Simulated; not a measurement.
# The vacancy V_O (site 1) in Na2W4O13 (P-1) at charge 0, part 2 of 2

How does the lattice of Na2W4O13 (P-1) respond to V_O (site 1) at charge 0, and which states lie at the filling edge? The model is a cell of 38 host atoms with 1 O taken out.

Plane-wave PAW DFT, LDA; relaxation and single points of a defect supercell.

So far: Set-up; Relaxation, LDA.

## 2. Relaxation, LDA (continued)

Level of this step: plane-wave PAW DFT, LDA; relaxation of all atoms of a defect supercell; PAW set soft_1.

Step by step:

| step | energy less that of the first step (eV) | largest force component (eV/Å) |
| --- | --- | --- |
| 1 | 0.0000 | 3.7866 |
| 2 | -2.3583 | 1.9012 |
| 3 | -3.3923 | 1.8337 |
| 4 | -4.0480 | 3.0751 |
| 5 | -4.5924 | 1.1769 |
| 6 | -4.7539 | 0.3631 |
| 7 | -4.6511 | 1.3913 |
| 8 | -4.8349 | 0.1569 |
| 9 | -4.7716 | 0.3804 |
| 10 | -4.8420 | 0.1497 |
| 11 | -4.8346 | 0.2698 |
| 12 | -4.8454 | 0.0467 |
| 13 | -4.8457 | 0.0337 |
| 14 | -4.8455 | 0.0330 |
| 15 | -4.8457 | 0.0337 |
| 16 | -4.8455 | 0.0323 |
| 17 | -4.8458 | 0.0135 |
| 18 | -4.8456 | 0.0454 |
| 19 | -4.8459 | 0.0100 |
| 20 | -4.8459 | 0.0078 |

Relaxation steps 7, 9, 11, 14, 16, 18 were tried and not accepted.

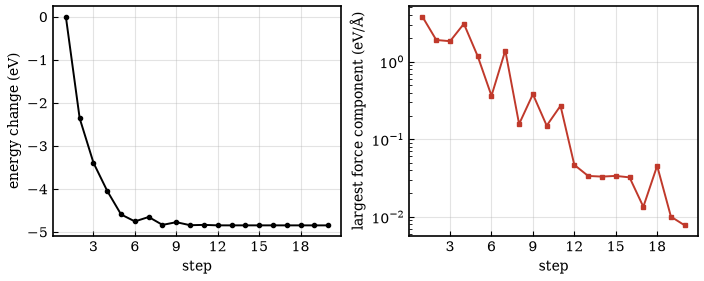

Energy and largest force along the relaxation.

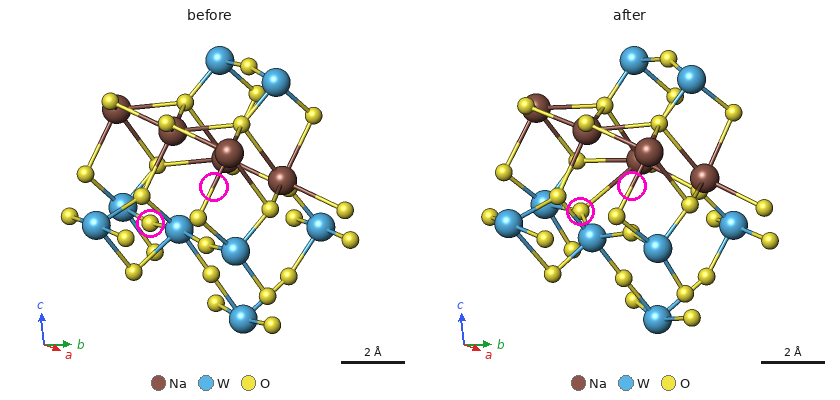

Before and after: the atoms that start within 5 Å of the centre. O10, which moves most, is ringed if it is among them. A ring with no atom in it marks the empty centre.

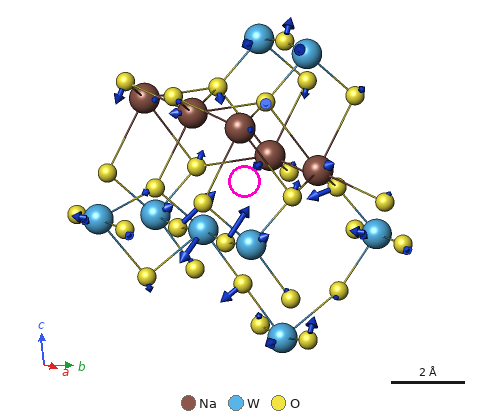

Displacements in the relaxation from the typed sites near the centre, exaggerated, the mean shift taken out; the longest in the cell stands for 0.54 Å. A ring marks the centre wherever it is empty.

The atoms that moved most (Å, from the sites as typed, ahead of the random displacement, the mean shift of all atoms taken out):

| atom | dx | dy | dz | length |
| --- | --- | --- | --- | --- |
| O10 | 0.224 | 0.281 | 0.405 | 0.541 |
| O29 | -0.103 | 0.250 | 0.359 | 0.449 |
| W23 | 0.151 | -0.243 | -0.285 | 0.403 |
| O36 | 0.003 | -0.278 | -0.123 | 0.304 |
| O30 | -0.011 | -0.186 | -0.170 | 0.252 |
| W5 | 0.135 | -0.062 | -0.196 | 0.246 |
| O28 | -0.083 | 0.066 | 0.192 | 0.219 |
| O14 | -0.020 | -0.058 | -0.190 | 0.199 |

The relaxed structure:

```xyz
37
Lattice="7.6105 -0.0008 0.0123 -0.0593 8.2103 0.0514 -1.8703 -0.7812 8.0373" Properties=species:S:1:pos:R:3 pbc="T T T"
Na    1.7723    5.2110    3.3425
Na   -0.0122    2.2105    4.6459
W     1.9134    4.5117    6.5895
W    -0.0677    2.9274    1.5207
W     1.8918   -0.4641    6.2636
W     0.0138    7.8391    1.6702
O     1.8569    6.1604    7.9963
O     1.8826    8.0586    1.5016
O     0.0049    4.6460    6.8640
O     2.0487    3.0648    1.7063
O    -0.0442    4.0815    0.0718
O     2.0279    3.5456    5.1354
O    -0.0503    3.9200    2.9590
O     1.8792    0.7731    5.0575
O    -0.0203    1.2820    2.5457
O     0.0481   -0.5593    6.6515
O     0.0023    1.3928    0.0937
O    -0.0196    6.6168    2.8984
O     1.8960    6.1443    5.4472
Na    5.8183    5.3299    3.5198
Na    3.8380    1.9876    4.6507
W     5.6768    4.5602    6.6871
W     3.7651    2.6193    1.1603
W     5.7102   -0.3523    6.4735
W     3.8105    7.6823    1.6467
O     5.6992    6.1972    8.0746
O     5.6433    8.0376    1.4960
O     3.7721    4.7114    6.9968
O     5.5266    3.0331    1.6668
O     3.7637    3.9199   -0.1360
O     5.5832    3.6030    5.2245
O     5.7590    0.8503    5.2275
O     3.8031    1.1862    2.4910
O     3.7922   -0.5150    6.6410
O     3.7912    1.3014   -0.0280
O     3.7828    6.3205    2.7353
O     5.6633    6.2205    5.6301
```

The largest force component ends at 0.0078 eV/Å, within the tolerance of 0.01 eV/Å. The energy fell by 4.85 eV, counted from the randomly displaced start.

Neighbours of the ideal centre at the end:

| atom | distance (Å) |
| --- | --- |
| W23 | 2.112 |
| O10 | 2.206 |
| O29 | 2.301 |
| Na1 | 2.428 |
| O36 | 2.435 |
| Na20 | 2.611 |
| Na21 | 2.621 |
| O33 | 2.726 |

## 3. Levels and charges at this geometry

The relaxed structure is kept and the sampling changed to a 2×2×2 shifted mesh. This run also reports how far each state near the gap is spread.

The sampling is now a 2×2×2 shifted mesh.

The input, q0.point/input.yaml:

```yaml
crystal:
  checkpoint: "../q0.relax.run"
  host: checkpoint
basis:
  ecutwfc: 420
  xc_grid: 2
hamiltonian:
  xc: lda
  pseudopotentials: { kind: paw, paw: { folder: soft_1 }, xc_functional: pbe }
kpoints:
  mp_grid: { grid: [2, 2, 2], shift: [0.5, 0.5, 0.5] }
scf:
  occupations: { method: fermi_dirac, width: 0.01 }
  max_iter: 80
output:
  forces: true
  eigenvalues: true
  charged_corrections:
    epsilon: [[5.31, 0.08, 0.03], [0.08, 4.49, -0.07], [0.03, -0.07, 3.58]]
    static_epsilon: [[22.11, 0.86, 0.22], [0.86, 19.52, -1.64], [0.22, -1.64, 8.04]]
    defect_position: [0.582385, 0.50697, 0.350221]
  eigenstates: { localisation: true }
  populations: true
  band_densities: [{ bands: [v1, v1] }, { bands: [c1, c1] }]
  write_density: true
  write_potential: true
  volumetric_format: npy
  elf: true
checkpoint:
  write: "../q0.point.run"
  compress: false
  write_wavefunctions: false
  write_every: 100000
```

Run with:

```
$ dft run input.yaml --threads 4 --pin off --max-ram 15073MiB --backend cpu --events-out ev --progress --plain --runs-dir out
```

Numbers of over 12 decimals in the logs are rounded to 6 here.

Log:

```text
[...]
crystal.checkpoint: the structure is that of <dir>, a `relax` run, at its step 20: its result, under lda at a charge of 0 e; 37 atoms read, 0 with a starting moment; no density is read with it (checkpoint.read); crystal.structure_sha256 for this input is
[...]
Crystal: 37 atoms, lattice volume = 502.701 Å³
Basis set: ecut = 420 eV, 9833 PW (Γ), exchange–correlation on 108×120×120 points (8 copies of the dense FFT grid, shifted against one another)
Bands: 186, of which v1, the nominal top of the filled ones, is band 149 counted from 1 (148 counted from 0)
Symmetry: 1 space group operations
[...]
k-points: 4 of 8 (time reversal used)
[...]
SCF iter   1: F=—  HF=-100830.932093 eV  |F-HF|=—  |Δ(HF+E_count)|=         —  Δρ=1.08e-1  dr2=8.67e1  ethr=3.10e-3  ⟨swp⟩=6.0  Hψ=2431  notcnv=0  defer=92
[...]
SCF iter  16: F=-100808.856580 eV  HF=-100808.856580 eV  |F-HF|=4.44e-9  |Δ(HF+E_count)|=   5.47e-9  Δρ=1.38e-6  dr2=1.22e-8  ethr=3.36e-11  ⟨swp⟩=7.0  Hψ=3892  notcnv=0
SCF 1 converged in 16 iterations: F = -100808.856580 eV  dr2 = 1.22e-8
[...]
SCF converged after 16 iterations
Free energy (F): -100808.856580 eV
[...]
Internal energy: -100808.856580 eV  (E = F + TS)
E sigma→0 (E₀):  -100808.856580 eV
Fermi energy:    7.918397 eV
[...]
--- Forces (eV/Å), atoms counted from 1 ---
  atom   1  Na     0.02722932     0.00056667     0.00947177
  atom   2  Na    -0.00407931    -0.01451008     0.01221133
  [... 7 atoms left out ...]
  atom  10  O     -0.06579750    -0.06524695    -0.28321833
  [... 1 atom left out ...]
  atom  12  O      0.00522791     0.07218637     0.11843792
  [... 7 atoms left out ...]
  atom  20  Na    -0.01964076    -0.00091089     0.01002427
  atom  21  Na    -0.00701233    -0.00633419    -0.01696644
  [... 1 atom left out ...]
  atom  23  W     -0.03416637     0.14000977     0.62017779
  [... 5 atoms left out ...]
  atom  29  O      0.10588656    -0.06342390    -0.31226875
  atom  30  O      0.00128188     0.16746635    -0.27679417
  [... 2 atoms left out ...]
  atom  33  O     -0.02421191    -0.30022186     0.00449644
  [... 2 atoms left out ...]
  atom  36  O      0.00328879     0.14356256    -0.08993252
  [... 1 atom left out ...]
  max |Σ_I F_I| component: 5.77e-5 eV/Å
--- Band table (eV) ---
[...]
[... further k-points left out ...]
--- Löwdin populations: 37 sites ---
  site symbol       q [e]
     0     Na      8.2631
     1     Na      8.2615
  [... 7 atoms left out ...]
     9      O      6.6491
  [... 1 atom left out ...]
    11      O      6.5994
  [... 7 atoms left out ...]
    19     Na      8.2573
    20     Na      8.2619
  [... 1 atom left out ...]
    22      W     12.2704
  [... 5 atoms left out ...]
    28      O      6.6281
    29      O      6.5443
  [... 2 atoms left out ...]
    32      O      6.6770
  [... 2 atoms left out ...]
    35      O      6.6007
  [... 1 atom left out ...]
  spilling = 0.004914 (of n_electrons = 298.000000)
--- Band densities, each state counted as filled ---
  window                                       electrons  max residual (eV)  cut levels
  bands: [v1, v1]                               2.000000             1.1e-9           0
  bands: [c1, c1]                               2.000000             7.8e-5           0
```

Run time: 34 s. Hardware: 4 threads of Arm Neoverse V1, shared host; peak memory 1.9 GiB; 2.2 min of CPU time.

In the SCF lines HF is the Harris–Foulkes energy and dr2 the Hartree energy of the density residual, in eV; the loop may stop once dr2 is under the threshold and the program's other checks hold. Hψ counts applications of the Hamiltonian.

Under LDA at a 2×2×2 shifted mesh the largest force component on this structure is 1.02 eV/Å, so it isn't at rest in these settings.

From eigenstates.tsv, first k-point; energies on the run's zero. The participation number counts the atoms that a state is spread over, of 37; bands count from 0.

| spin | band | energy (eV) | occupation | participation | largest share on | share |
| --- | --- | --- | --- | --- | --- | --- |
| both | 143 | 4.995 | 2.00 | 17.5 | O8 | 0.11 |
| both | 144 | 5.061 | 2.00 | 13.7 | O27 | 0.15 |
| both | 145 | 5.239 | 2.00 | 15.2 | O33 | 0.15 |
| both | 146 | 5.398 | 2.00 | 12.7 | O9 | 0.13 |
| both | 147 | 5.806 | 2.00 | 8.6 | O26 | 0.15 |
| both | 148 | 7.632 | 2.00 | 14.0 | W22 | 0.13 |
| both | 149 | 8.204 | 0.00 | 14.0 | W23 | 0.17 |
| both | 150 | 8.382 | 0.00 | 9.4 | W23 | 0.28 |
| both | 151 | 8.691 | 0.00 | 14.9 | W4 | 0.18 |
| both | 152 | 8.924 | 0.00 | 19.0 | W5 | 0.11 |
| both | 153 | 9.124 | 0.00 | 8.8 | W22 | 0.22 |

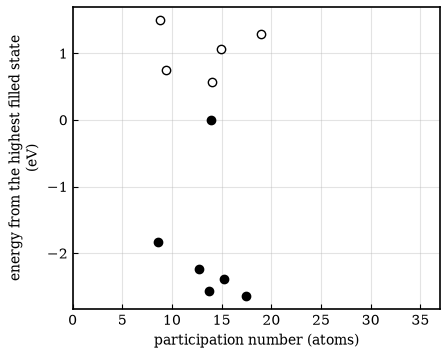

States next to the filling edge at the first k-point: energy against spread. Filled marks are occupied, open marks empty.

Under LDA at the first k-point of a 2×2×2 shifted mesh, the highest filled state is spread over 14 of 37 atoms, and the lowest empty one, 0.57 eV above it, is spread over 14 of 37 atoms.

Löwdin populations of the atoms near the centre, and their excess over far atoms of the same element, which can also hold differences between inequivalent host sites (the log counts sites from 0):

| atom | distance from the centre (Å) | electrons | excess |
| --- | --- | --- | --- |
| W23 | 2.11 | 12.270 | -0.004 |
| O10 | 2.21 | 6.649 | 0.038 |
| O29 | 2.30 | 6.628 | 0.017 |
| Na1 | 2.43 | 8.263 | 0.002 |
| O36 | 2.44 | 6.601 | -0.011 |
| Na20 | 2.61 | 8.257 | -0.004 |
| Na21 | 2.62 | 8.262 | 0.000 |
| O33 | 2.73 | 6.677 | 0.066 |

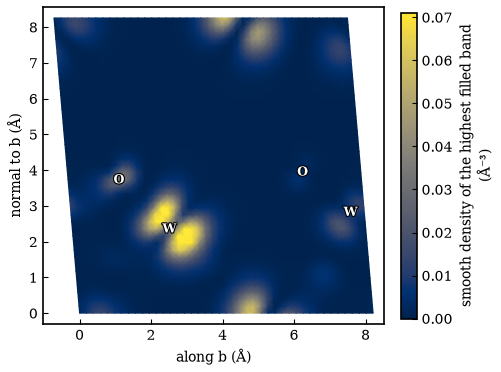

Smooth density of the highest filled band in the bc plane at fractional x = 0.582, through the centre, with atoms of W and O within 0.45 Å of it.

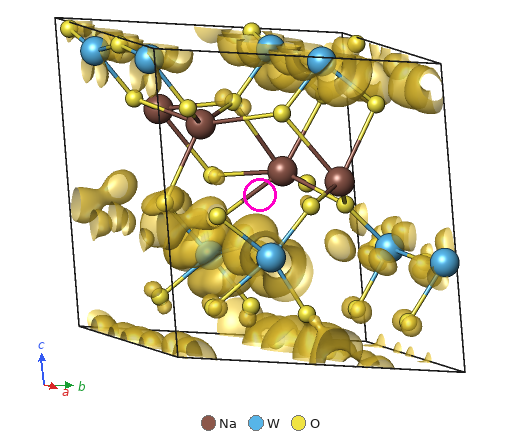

Surface of smooth density of the highest filled band = 0.012 Å⁻³, which holds about 70 % of the integral of its size. A ring marks the centre wherever it is empty. Bonds to atoms that aren't drawn are left out.

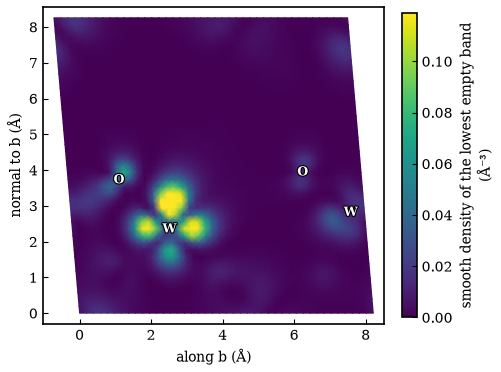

Smooth density of the lowest empty band in the bc plane at fractional x = 0.582, through the centre, with atoms of W and O within 0.45 Å of it.

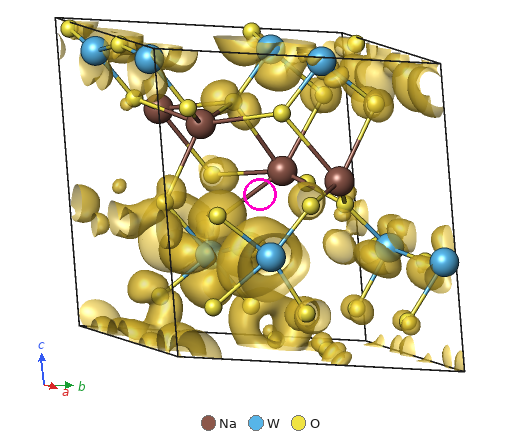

Surface of smooth density of the lowest empty band = 0.011 Å⁻³, which holds about 70 % of the integral of its size. A ring marks the centre wherever it is empty. Bonds to atoms that aren't drawn are left out.

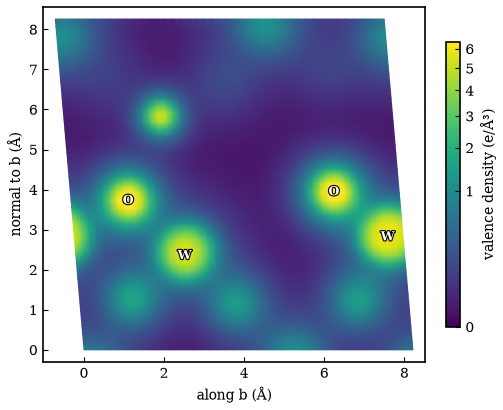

Valence density in the bc plane at fractional x = 0.582, through the centre, with atoms of W and O within 0.45 Å of it. It is the smooth field of the valence electrons, not physical close to the nuclei. The colour scale is stretched toward low values.

## 4. Single point

The energy is taken again at a 2×2×2 shifted mesh, on the same structure.

q0.s4/input.yaml, as its differences from q0.point/input.yaml of step 3:

```diff
@@ -14,2 +14,3 @@
   max_iter: 80
+  eigensolver: { kind: davidson }
 output:
@@ -21,11 +22,4 @@
     defect_position: [0.582385, 0.50697, 0.350221]
-  eigenstates: { localisation: true }
-  populations: true
-  band_densities: [{ bands: [v1, v1] }, { bands: [c1, c1] }]
-  write_density: true
-  write_potential: true
-  volumetric_format: npy
-  elf: true
 checkpoint:
-  write: "../q0.point.run"
+  write: "../q0.s4.run"
   compress: false
```

Log:

```text
[...]
Crystal: 37 atoms, lattice volume = 502.701 Å³
Basis set: ecut = 420 eV, 9833 PW (Γ), exchange–correlation on 108×120×120 points (8 copies of the dense FFT grid, shifted against one another)
Bands: 186, of which v1, the nominal top of the filled ones, is band 149 counted from 1 (148 counted from 0)
Symmetry: 1 space group operations
[...]
k-points: 4 of 8 (time reversal used)
[...]
SCF iter   1: F=—  HF=-100830.613321 eV  |F-HF|=—  |Δ(HF+E_count)|=         —  Δρ=1.09e-1  dr2=8.71e1  ethr=1.00e-1  ⟨swp⟩=6.0  Hψ=2202  notcnv=0
[...]
SCF iter   3: F=—  HF=-100810.237889 eV  |F-HF|=—  |Δ(HF+E_count)|=    2.35e0  Δρ=2.13e-2  dr2=4.00e0  ethr=3.47e-3  ⟨swp⟩=3.8  Hψ=1609  notcnv=0  defer=2
[...]
Internal energy: -100808.856580 eV  (E = F + TS)
E sigma→0 (E₀):  -100808.856580 eV
Fermi energy:    7.918397 eV
[...]
--- Forces (eV/Å), atoms counted from 1 ---
  atom   1  Na     0.02725247     0.00056797     0.00947326
  atom   2  Na    -0.00407819    -0.01452894     0.01220281
  [... 7 atoms left out ...]
  atom  10  O     -0.06579516    -0.06524760    -0.28322139
  [... 1 atom left out ...]
  atom  12  O      0.00522678     0.07218435     0.11843010
  [... 7 atoms left out ...]
  atom  20  Na    -0.01966303    -0.00090638     0.01002635
  atom  21  Na    -0.00701333    -0.00633324    -0.01697086
  [... 1 atom left out ...]
  atom  23  W     -0.03416314     0.14000602     0.62018537
  [... 5 atoms left out ...]
  atom  29  O      0.10588014    -0.06342560    -0.31227259
  atom  30  O      0.00128178     0.16747910    -0.27680756
  [... 2 atoms left out ...]
  atom  33  O     -0.02421161    -0.30022802     0.00449537
  [... 2 atoms left out ...]
  atom  36  O      0.00328926     0.14357253    -0.08993932
  [... 1 atom left out ...]
  max |Σ_I F_I| component: 2.49e-5 eV/Å
--- Band table (eV) ---
[...]
[... further k-points left out ...]
[key lines of the parts left out:]
SCF converged after 16 iterations
Free energy (F): -100808.856580 eV
```

Run time: 50 s. Hardware: 4 threads; peak memory 2 GiB.

Under LDA at a 2×2×2 shifted mesh the largest force component on this structure is 1.02 eV/Å, so it isn't at rest in these settings. Filled and empty levels lie 0.57 eV apart.

## 5. Single point

The energy is taken again at a 2×2×2 shifted mesh, on the same structure.

q0.s5/input.yaml, as its differences from q0.s4/input.yaml of step 4:

```diff
@@ -14,3 +14,3 @@
   max_iter: 80
-  eigensolver: { kind: davidson }
+  mixing: { algorithm: broyden }
 output:
@@ -23,3 +23,3 @@
 checkpoint:
-  write: "../q0.s4.run"
+  write: "../q0.s5.run"
   compress: false
```

Log:

```text
[...]
Crystal: 37 atoms, lattice volume = 502.701 Å³
Basis set: ecut = 420 eV, 9833 PW (Γ), exchange–correlation on 108×120×120 points (8 copies of the dense FFT grid, shifted against one another)
Bands: 186, of which v1, the nominal top of the filled ones, is band 149 counted from 1 (148 counted from 0)
Symmetry: 1 space group operations
[...]
k-points: 4 of 8 (time reversal used)
[...]
SCF iter   1: F=—  HF=-100830.932093 eV  |F-HF|=—  |Δ(HF+E_count)|=         —  Δρ=1.08e-1  dr2=8.67e1  ethr=3.10e-3  ⟨swp⟩=6.0  Hψ=2431  notcnv=0  defer=92
[...]
SCF iter  14: F=-100808.856580 eV  HF=-100808.856580 eV  |F-HF|=3.33e-8  |Δ(HF+E_count)|=   9.13e-8  Δρ=4.70e-6  dr2=9.26e-8  ethr=3.36e-11  ⟨swp⟩=11.0  Hψ=2960  notcnv=0
SCF 1 converged in 14 iterations: F = -100808.856580 eV  dr2 = 9.26e-8
[...]
SCF converged after 14 iterations
Stability not checked: this state was not tested for a lower state beside it, because the mixer in use, unlike msr1, does not test its closes by its own steps (another_mixer; see scf.mixing.algorithm and scf.lower_state_search)
Free energy (F): -100808.856580 eV
[...]
Internal energy: -100808.856580 eV  (E = F + TS)
E sigma→0 (E₀):  -100808.856580 eV
Fermi energy:    7.918390 eV
[...]
--- Forces (eV/Å), atoms counted from 1 ---
  atom   1  Na     0.02718232     0.00057509     0.00947043
  atom   2  Na    -0.00409082    -0.01450637     0.01218043
  [... 7 atoms left out ...]
  atom  10  O     -0.06581064    -0.06525599    -0.28321247
  [... 1 atom left out ...]
  atom  12  O      0.00522606     0.07218137     0.11843917
  [... 7 atoms left out ...]
  atom  20  Na    -0.01959834    -0.00092086     0.01003344
  atom  21  Na    -0.00700048    -0.00632448    -0.01697155
  [... 1 atom left out ...]
  atom  23  W     -0.03416772     0.14001262     0.62018134
  [... 5 atoms left out ...]
  atom  29  O      0.10589663    -0.06343328    -0.31226037
  atom  30  O      0.00128413     0.16748508    -0.27680299
  [... 2 atoms left out ...]
  atom  33  O     -0.02421247    -0.30020807     0.00449622
  [... 2 atoms left out ...]
  atom  36  O      0.00328646     0.14362534    -0.08998920
  [... 1 atom left out ...]
  max |Σ_I F_I| component: 6.91e-5 eV/Å
--- Band table (eV) ---
[...]
[... further k-points left out ...]
```

It took 28 s on 4 threads; peak memory 1.8 GiB.

Under LDA at a 2×2×2 shifted mesh the largest force component on this structure is 1.02 eV/Å, so it isn't at rest in these settings. Filled and empty levels lie 0.57 eV apart.

## 6. A series in threads

q0.s0/input.yaml, as its differences from q0.s5/input.yaml of step 5:

```diff
@@ -14,3 +14,2 @@
   max_iter: 80
-  mixing: { algorithm: broyden }
 output:
@@ -23,3 +22,3 @@
 checkpoint:
-  write: "../q0.s5.run"
+  write: "../q0.s0.run"
   compress: false
```

Single points on the same structure, on Arm Neoverse V1, shared host:

| setting | threads | energy less the last (eV) | largest force (eV/Å) | SCF cycles | time | peak memory (GiB) |
| --- | --- | --- | --- | --- | --- | --- |
| 1 | 1 | 0.0000 | 1.021 | 16 | 1.8 min | 0.90 |
| 2 | 2 | 0.0000 | 1.021 | 16 | 57 s | 1.2 |
| 4 | 4 | 0.0000 | 1.021 | 16 | 30 s | 1.8 |
| 8 | 4 | 0.0000 | 1.021 | 16 | 32 s | 1.8 |

## 7. Outcome

| Property | Result |
| --- | --- |
| charge | 0 |
| total moment | none, the run has no spin polarisation |
| energy gained in the first finished relaxation of this state as set up | 4.85 eV, from the randomly displaced start |
| largest displacement from the ideal sites | 0.54 Å |
| atoms nearest to the centre | W 2.11, O 2.21, O 2.30, Na 2.43, O 2.44, Na 2.61, Na 2.62 Å |
| highest filled state at the first k-point | spread over 14 of 37 atoms |
| lowest empty state at the first k-point | 0.57 eV above it, spread over 14 of 37 atoms |

**Reading.** At charge 0 the cell relaxes by 4.85 eV from its start (a figure that depends in part on that start) in its first finished relaxation; after the last one (LDA) atoms stand up to 0.54 Å from the ideal sites; at the first k-point the highest filled state is spread over 14 of 37 atoms and the lowest empty one lies 0.57 eV above it. The energy fell by 4.846 eV from the randomly displaced start; against the sites as typed, O10 ends farthest off, by 0.54 Å, once the mean shift is taken out. Atoms in the farther half of the cell moved by 0.11 Å (median): the host may distort by itself, the coarse k-points may move its atoms, or the cell is too small for the defect's strain, so these moves and energies may not be those of an isolated defect. Under LDA at a 2×2×2 shifted mesh the largest force component on this structure is 1.02 eV/Å, so it isn't at rest in these settings. What this leaves open: the images are only 7.6 Å apart; LDA makes the gap too small and tends to spread out bound carriers; spin–orbit coupling, which can matter with heavy atoms, is left out; force components of up to 1.02 eV/Å remain in a run at the final settings.

[Logs are printed without paths, hosts, clocks, repeated set-up lines and the standing remarks that a program may print on its own settings, such as how far it seeks lower states.]

[Hosts, paths, dates, database ids (printed as entryN), source tags and the programs' standing remarks are cut or masked in the printed files.]

[A defect's name tells the site on which it was built; relaxed atoms can leave that site.]

[For some hosts the program warned that the k-mesh of the response run may be too coarse for force constants and the static dielectric constant; such warnings are not shown here.]
